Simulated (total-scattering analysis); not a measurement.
# Glassy 29SiO₂–37B₂O₃–34CaO (mol %): neutron diffraction with two isotopes of Ca

Glassy 29SiO₂–37B₂O₃–34CaO (mol %) at 300 K, in a periodic box of 600 atoms; classical molecular dynamics, Buckingham and Coulomb pair potential of Guillot and Sator (Geochim. Cosmochim. Acta 71, 1249 (2007)) with the boron terms of Wang et al. (J. Non-Cryst. Solids 498, 294 (2018)). The density is 2.82 g/cm³. All curves are averages over 8.4 ps. How it was made: 600 atoms placed at random at 2.36 g/cm³, melted at 3300 K for 8 ps, cooled at 150 K/ps. So fast a quench leaves no time for crystals. F(Q) was worked out twice from the same atoms, with all Ca as ⁴⁰Ca and as ⁴⁴Ca.

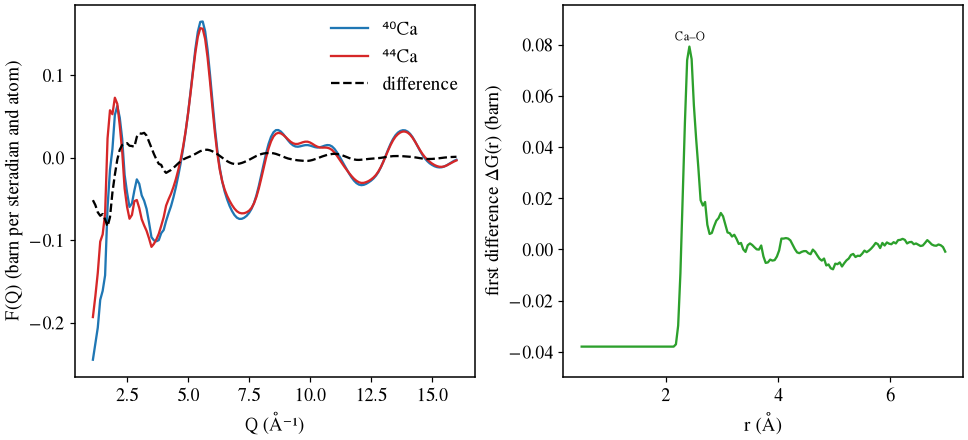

⁴⁰Ca scatters neutrons with a length of 4.78 fm, ⁴⁴Ca with 1.42 fm. All other atoms scatter as before, so in the difference of the two F(Q) every pair without Ca cancels. What is left weighs Ca–O with 62 %, Ca–B with 26 %, Ca–Si with 6 % and Ca–Ca with 6 %. The right panel shows the same difference by distance, taken straight from the pair functions: a peak at 2.42 Å for Ca–O.

Unless a measurement is named, the values are calculated.

Measured cost: 3.6 min on 1 thread of Arm Neoverse V1, shared host (LAMMPS, dynamics of 68122 steps in all, Ca61Si51B130O358, 600 atoms).
